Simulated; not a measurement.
## Run report: CH₆GaN, geometry relaxation

The run: geometry relaxation of CH₆GaN. Method and program: RKS PBE0-D4/def2-TZVP.

Figures and captions count atoms from 1; the log counts them from 0 in places.

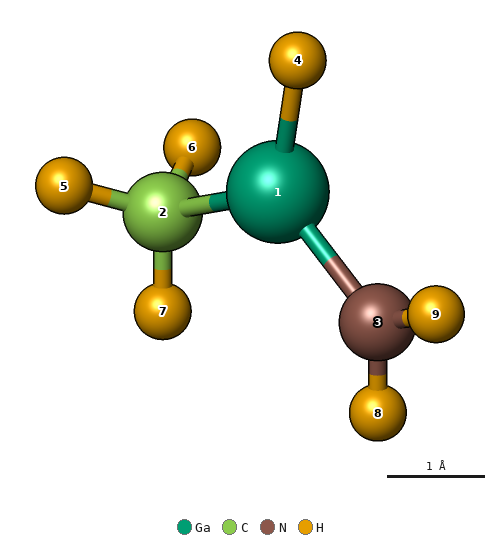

Figure 1. The starting structure (ball-and-stick view, seen at a tilt; atoms are numbered from 1 in the order of the input). Sticks mark near contacts.

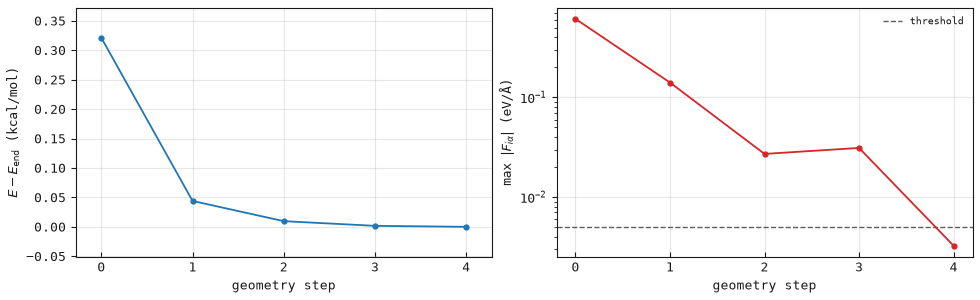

Figure 2. Progress of the relaxation, step by step (the first geometry is step 0 here and step 1 in the log).

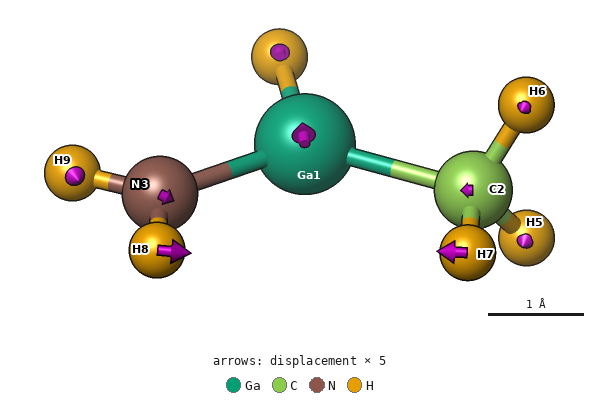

Figure 3. The starting structure with the displacements as pink arrows, magnified 5 times (ball-and-stick view, seen at an oblique angle). The two geometries are laid on each other by the best rigid fit. After 4 geometry steps the energy has fallen by 0.32 kcal/mol. Largest force component: 0.61 eV/Å at the start, 0.0032 eV/Å at the end. The atom that moves furthest after the best rigid fit is H8 (0.075 Å). By element the largest moves are H 0.075 Å, Ga 0.068 Å, N 0.035 Å, C 0.028 Å. Among the contacts that change: Ga1–H4 1.588 → 1.566 Å, Ga1–C2 1.952 → 1.962 Å, Ga1–N3 1.810 → 1.819 Å. Among the angles that change: C2–Ga1–N3 122.7° → 118.1°, N3–Ga1–H4 112.8° → 115.5°. (Atoms are counted from 1 in the order of the input.)

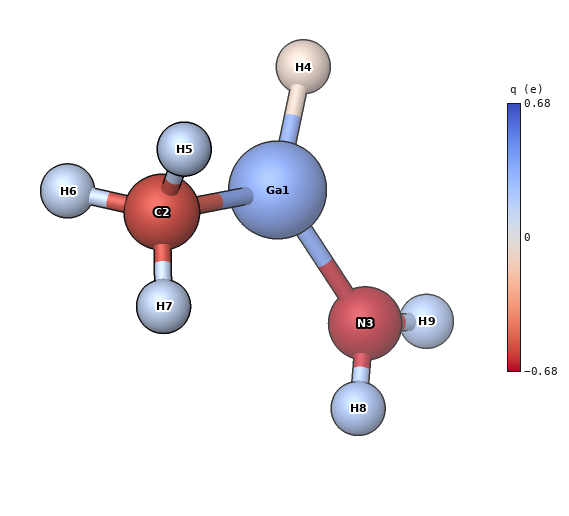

Figure 4. Mulliken charges, as the colour of each atom (ball-and-stick view, seen at a tilt; atoms are numbered from 1 in the order of the input; Mulliken charges depend strongly on the basis). By element: Ga +0.40, C −0.56, N −0.65 and H −0.09 to +0.24 e.

These pictures come from the run below.

**The input**
```yaml
crystal:
  periodic: [false, false, false]
  atoms:
    - {symbol: Ga, position_ang: [-0.364113, 0.259402, 0.008476]}
    - {symbol: C, position_ang: [0.641421, -0.754278, 1.339310]}
    - {symbol: N, position_ang: [-1.866378, -0.376293, -0.776670]}
    - {symbol: H, position_ang: [0.006370, 1.727630, -0.469119]}
    - {symbol: H, position_ang: [1.679294, -0.857677, 1.015787]}
    - {symbol: H, position_ang: [0.645541, -0.225694, 2.295243]}
    - {symbol: H, position_ang: [0.218848, -1.748017, 1.492296]}
    - {symbol: H, position_ang: [-2.252290, -1.288719, -0.603350]}
    - {symbol: H, position_ang: [-2.384152, 0.122526, -1.479581]}
basis:
  gaussian: {orbitals: def2-TZVP}
hamiltonian: {xc: pbe0, dispersion: d4}
relax: {f_tol: 0.005, max_steps: 200}
```

Launch command:
```bash
dft run in.yaml --threads 8 --pin off --events-out ev --progress --plain --max-ram 19148MiB
```

**What the program printed**
```
Functional definition: PBE0
  name "PBE0"
  cite "Adamo & Barone, J. Chem. Phys. 110, 6158 (1999) doi:10.1063/1.478522"
  cite "Perdew, Burke & Ernzerhof, Phys. Rev. Lett. 77, 3865 (1996) doi:10.1103/PhysRevLett.77.3865"
  parent pbe
  parameter a = 0.25
  parameter kappa = 0.804
  parameter beta = 0.06672455060314922
  exchange = (1 - a)*pbe_x(kappa = kappa, mu = beta*pi^2/3) + a*exact_x
  correlation = pbe_c(beta = beta)
1012 factors; their error is unknown
mean field evaluation 1: about -54981.7453 eV, gradient 8.1e1 eV
mean field evaluation 2: about -54960.1035 eV, gradient 1.2e2 eV
mean field evaluation 4: about -54994.0585 eV, gradient 8.5e0 eV
mean field evaluation 8: about -54994.2263 eV, gradient 1.5e-1 eV
mean field evaluation 16: about -54994.4101 eV, gradient 8.0e-5 eV
mean field -54994.41006790 eV, -2021.0072934452 hartree, gradient 6.7e-6 eV, S^2 0.000000; 0 other end points of the search recorded, 0 dependent functions left out
the calculation of the forces begins
reference -54994.41009808 eV, -2021.0072945545 hartree; 25, 25 occupied and 121, 121 virtual orbitals, 1012 factors
relax step   1: F+E_penalty+E_count = -54994.52504990 eV  Δ(F+E_penalty+E_count) = +0.000e0 eV  max|allowed force component| = 6.145e-1 eV/Å  Δτ_max = 0.0000 Å  (27 SCF iters, accepted)
these checks for a lower state are left out or cut short: starts, cluster_reference, orbital_swaps, neighbouring_geometries, increment
1012 factors; their error is unknown
mean field -54994.42169856 eV, -2021.0077208643 hartree, gradient 1.7e-5 eV, S^2 0.000000; 0 other end points of the search recorded, 0 dependent functions left out
the calculation of the forces begins
reference -54994.42172876 eV, -2021.0077219740 hartree; 25, 25 occupied and 121, 121 virtual orbitals, 1012 factors
relax step   2: F+E_penalty+E_count = -54994.53707284 eV  Δ(F+E_penalty+E_count) = -1.202e-2 eV  max|allowed force component| = 1.410e-1 eV/Å  Δτ_max = 0.0439 Å  (30 SCF iters, accepted)
these checks for a lower state are left out or cut short: starts, cluster_reference, orbital_swaps, neighbouring_geometries, increment
1012 factors; their error is unknown
mean field evaluation 32: about -54994.4230 eV, gradient 1.6e-5 eV
mean field -54994.42303741 eV, -2021.0077700662 hartree, gradient 1.6e-5 eV, S^2 0.000000; 0 other end points of the search recorded, 0 dependent functions left out
the calculation of the forces begins
reference -54994.42306763 eV, -2021.0077711765 hartree; 25, 25 occupied and 121, 121 virtual orbitals, 1012 factors
relax step   3: F+E_penalty+E_count = -54994.53856229 eV  Δ(F+E_penalty+E_count) = -1.489e-3 eV  max|allowed force component| = 2.709e-2 eV/Å  Δτ_max = 0.0307 Å  (31 SCF iters, accepted)
these checks for a lower state are left out or cut short: starts, cluster_reference, orbital_swaps, neighbouring_geometries, increment
1012 factors; their error is unknown
mean field -54994.42332216 eV, -2021.0077805303 hartree, gradient 1.6e-5 eV, S^2 0.000000; 0 other end points of the search recorded, 0 dependent functions left out
the calculation of the forces begins
reference -54994.42335237 eV, -2021.0077816405 hartree; 25, 25 occupied and 121, 121 virtual orbitals, 1012 factors
relax step   4: F+E_penalty+E_count = -54994.53890748 eV  Δ(F+E_penalty+E_count) = -3.452e-4 eV  max|allowed force component| = 3.111e-2 eV/Å  Δτ_max = 0.0154 Å  (31 SCF iters, accepted)
these checks for a lower state are left out or cut short: starts, cluster_reference, orbital_swaps, neighbouring_geometries, increment
1012 factors; their error is unknown
mean field -54994.42334620 eV, -2021.0077814138 hartree, gradient 1.6e-5 eV, S^2 0.000000; 0 other end points of the search recorded, 0 dependent functions left out
the calculation of the forces begins
reference -54994.42337640 eV, -2021.0077825239 hartree; 25, 25 occupied and 121, 121 virtual orbitals, 1012 factors
relax step   5: F+E_penalty+E_count = -54994.53897973 eV  Δ(F+E_penalty+E_count) = -7.226e-5 eV  max|allowed force component| = 3.245e-3 eV/Å  Δτ_max = 0.0071 Å  (32 SCF iters, accepted)
1012 factors; their error is unknown
mean field evaluation 64: about -54994.4233 eV, gradient 7.9e-5 eV
mean field -54994.42334620 eV, -2021.0077814138 hartree, gradient 3.7e-5 eV, S^2 0.000000; 1 other end points of the search recorded, 0 dependent functions left out
the calculation of the forces begins
reference -54994.42337640 eV, -2021.0077825239 hartree; 25, 25 occupied and 121, 121 virtual orbitals, 1012 factors
Total energy: -54994.53900994 eV, -2021.0120319779 hartree
Atom 0 at    -0.349521     0.324982    -0.001508 Å, force     0.003246     0.000397     0.000732 eV/Å
Atom 1 at     0.619947    -0.751724     1.321188 Å, force     0.000782     0.000478     0.001726 eV/Å
Atom 2 at    -1.835684    -0.391013    -0.766913 Å, force    -0.001338     0.001123    -0.001042 eV/Å
Atom 3 at     0.027197     1.768080    -0.479475 Å, force    -0.000138     0.001305     0.000003 eV/Å
Atom 4 at     1.660803    -0.885903     1.017287 Å, force     0.001772    -0.000394    -0.000565 eV/Å
Atom 5 at     0.629525    -0.246515     2.290140 Å, force     0.000708     0.000999     0.001387 eV/Å
Atom 6 at     0.167481    -1.736075     1.450310 Å, force    -0.001852    -0.001879    -0.000322 eV/Å
Atom 7 at    -2.196415    -1.306143    -0.556688 Å, force    -0.000657     0.001010    -0.001617 eV/Å
Atom 8 at    -2.398791     0.083190    -1.451949 Å, force    -0.002522    -0.003040    -0.000302 eV/Å
Dipole moment:    -0.091212    -0.140830     0.006084 e Å
```

**Trajectory as extended XYZ (Å, eV, eV/Å), 5 frames, from step=1 to step=5**
```
9
Properties=species:S:1:pos:R:3:forces:R:3 step=1 energy=-54994.52505
Ga   -0.3641    0.2594    0.0085    0.1263   0.6145  -0.1207
C     0.6414   -0.7543    1.3393   -0.0536  -0.1356   0.0013
N    -1.8664   -0.3763   -0.7767   -0.0940  -0.2231   0.0143
H     0.0064    1.7276   -0.4691   -0.0105  -0.2187   0.0683
H     1.6793   -0.8577    1.0158    0.0166  -0.0210   0.0218
H     0.6455   -0.2257    2.2952    0.0008   0.0083  -0.0056
H     0.2188   -1.7480    1.4923    0.0427  -0.0299   0.0379
H    -2.2523   -1.2887   -0.6034   -0.0396  -0.0072  -0.0309
H    -2.3842    0.1225   -1.4796    0.0113   0.0127   0.0137
9
Properties=species:S:1:pos:R:3:forces:R:3 step=2 energy=-54994.53707
Ga   -0.3620    0.3032    0.0080    0.0749   0.1410  -0.0685
C     0.6252   -0.7543    1.3279   -0.0102  -0.0362   0.0165
N    -1.8479   -0.3890   -0.7723   -0.0574  -0.0340  -0.0257
H     0.0294    1.7487   -0.4749   -0.0314  -0.0688   0.0384
H     1.6637   -0.8730    1.0106    0.0138  -0.0014   0.0117
H     0.6363   -0.2313    2.2868    0.0187  -0.0037   0.0244
H     0.1939   -1.7449    1.4801   -0.0100   0.0105  -0.0114
H    -2.2166   -1.3071   -0.5899   -0.0048   0.0202   0.0026
H    -2.3975    0.1067   -1.4540    0.0064  -0.0276   0.0121
9
Properties=species:S:1:pos:R:3:forces:R:3 step=3 energy=-54994.53856
Ga   -0.3534    0.3173   -0.0012    0.0025  -0.0271   0.0218
C     0.6221   -0.7527    1.3226    0.0065  -0.0026   0.0083
N    -1.8407   -0.3926   -0.7700   -0.0172   0.0115  -0.0182
H     0.0295    1.7597   -0.4734   -0.0020   0.0138  -0.0154
H     1.6640   -0.8743    1.0165    0.0009  -0.0035   0.0036
H     0.6285   -0.2433    2.2896    0.0016  -0.0015   0.0009
H     0.1836   -1.7427    1.4578   -0.0083   0.0089  -0.0107
H    -2.2172   -1.3019   -0.5596    0.0209   0.0222  -0.0069
H    -2.3920    0.0895   -1.4598   -0.0049  -0.0217   0.0165
9
Properties=species:S:1:pos:R:3:forces:R:3 step=4 energy=-54994.53891
Ga   -0.3503    0.3216   -0.0019   -0.0056  -0.0110   0.0048
C     0.6211   -0.7515    1.3224   -0.0104  -0.0096  -0.0097
N    -1.8378   -0.3917   -0.7685    0.0214   0.0311   0.0014
H     0.0302    1.7634   -0.4788   -0.0021   0.0116  -0.0066
H     1.6623   -0.8806    1.0188    0.0114  -0.0039  -0.0026
H     0.6284   -0.2456    2.2908   -0.0025   0.0048   0.0093
H     0.1731   -1.7380    1.4516    0.0001   0.0021   0.0014
H    -2.2022   -1.3052   -0.5608   -0.0067  -0.0289   0.0111
H    -2.4002    0.0864   -1.4512   -0.0056   0.0037  -0.0091
9
Properties=species:S:1:pos:R:3:forces:R:3 step=5 energy=-54994.53898
Ga   -0.3495    0.3250   -0.0015    0.0032   0.0004   0.0007
C     0.6199   -0.7517    1.3212    0.0008   0.0005   0.0017
N    -1.8357   -0.3910   -0.7669   -0.0013   0.0011  -0.0010
H     0.0272    1.7681   -0.4795   -0.0001   0.0013   0.0000
H     1.6608   -0.8859    1.0173    0.0018  -0.0004  -0.0006
H     0.6295   -0.2465    2.2901    0.0007   0.0010   0.0014
H     0.1675   -1.7361    1.4503   -0.0019  -0.0019  -0.0003
H    -2.1964   -1.3061   -0.5567   -0.0007   0.0010  -0.0016
H    -2.3988    0.0832   -1.4519   -0.0025  -0.0030  -0.0003
```

**Results in brief**

- outcome: converged
- total energy: −54994.5390 eV
- mean-field energy: −54994.4234 eV
- dispersion energy: −0.1156 eV
- SCF solution under orbital rotations: stable
- largest force (length of the vector) at the end: 0.004 eV/Å
- dipole moment: 0.81 D
- hardware: 8 threads of Intel Xeon, 31 GiB of memory available, shared host
- wall time: 4.4 s (CPU time 26 s)
- peak memory: 0.48 GiB
